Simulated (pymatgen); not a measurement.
# How thermal motion changes the powder pattern of BaMnP₂O₇

BaMnP₂O₇, triclinic, space group P1̄ (No. 2), a = 5.442 Å, b = 7.235 Å, c = 7.589 Å, α = 102.3°, β = 91.1° and γ = 93.7° (computed by DFT). The lines were computed for Cu Kα radiation (1.5418 Å) by kinematic theory, once with the atoms at rest and then with B factors that average 0.42 Å², 0.84 Å² and 1.69 Å². Each pattern is scaled to its strongest line; the right panel compares each line with its height for atoms at rest, relative to the line at the lowest angle.

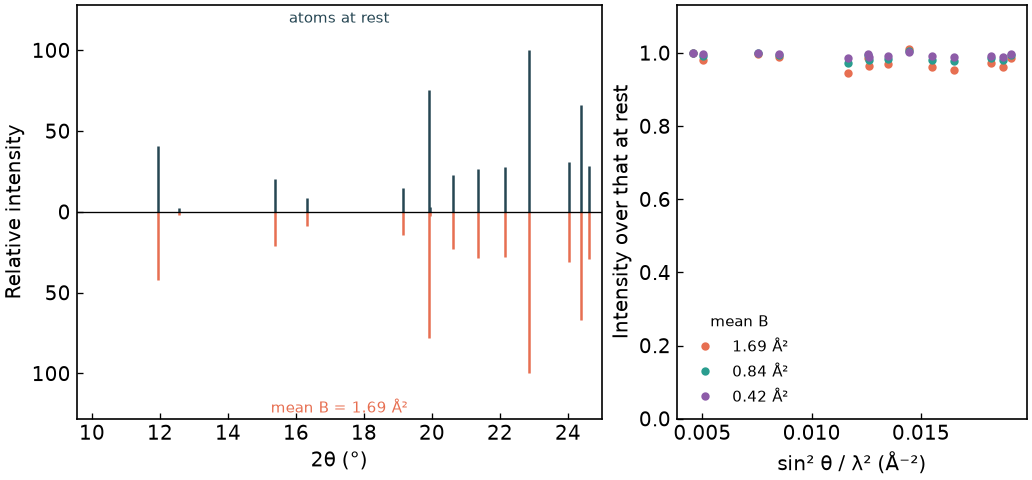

Thermal motion leaves every line where it is and weakens it by exp(−2B sin² θ/λ²), the more the higher the angle. (012̄) at 24.62°, the line at the highest angle that all runs share, keeps 99 % of its intensity when B averages 1.69 Å², measured against (001) at 11.94°. The formula with that mean B gives 95 %. The difference comes from the atoms' unlike B factors, which weigh differently in each line. Whether BaMnP₂O₇ takes this structure at room conditions isn't tested here.

Run times and hardware (pymatgen, X-ray powder pattern, BaMnP2O7): 4 runs, 1.6 to 1.7 s each, on 1 thread of Arm Neoverse V1, shared host.
